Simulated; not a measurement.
# How the lattice of SiC takes up heat

Moissanite 3C (SiC, space group F4̄3m, No. 216), with a = 4.325 Å. The phonons behind the curve were computed with LDA by linear response on a 4 × 4 × 4 mesh of wavevectors (a plane-wave cutoff of 1116 eV and 12 × 12 × 12 k-points).

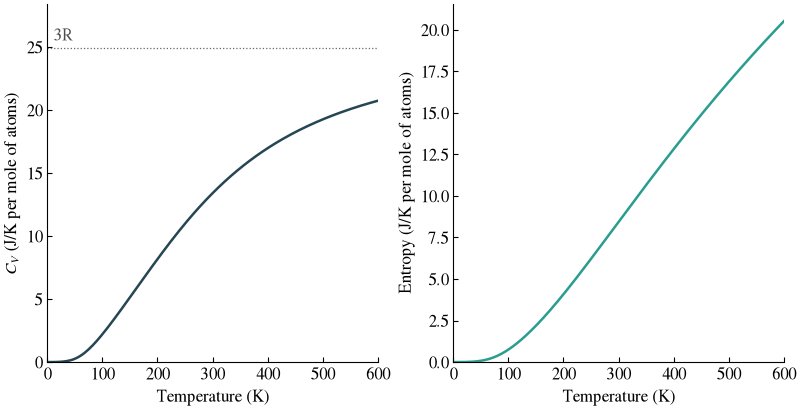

At 300 K the heat capacity is 13.4 J/K per mole of atoms, 54 % of the classical 3R = 24.9. Half of 3R is reached at 280 K. The highest phonon frequency is 974 cm⁻¹, which corresponds to 1402 K: far below that temperature the stiffest modes are hardly excited. The vibrational entropy at 300 K is 8.4 J/K per mole of atoms. All of this is harmonic, at constant volume.

The run (DFPT phonons, LDA, SiC, 2 atoms, k-mesh 12×12×12, cutoff 1115.7 eV, q-mesh 4×4×4) took 90 s on 8 threads of Intel Xeon at 2.70GHz, shared host.
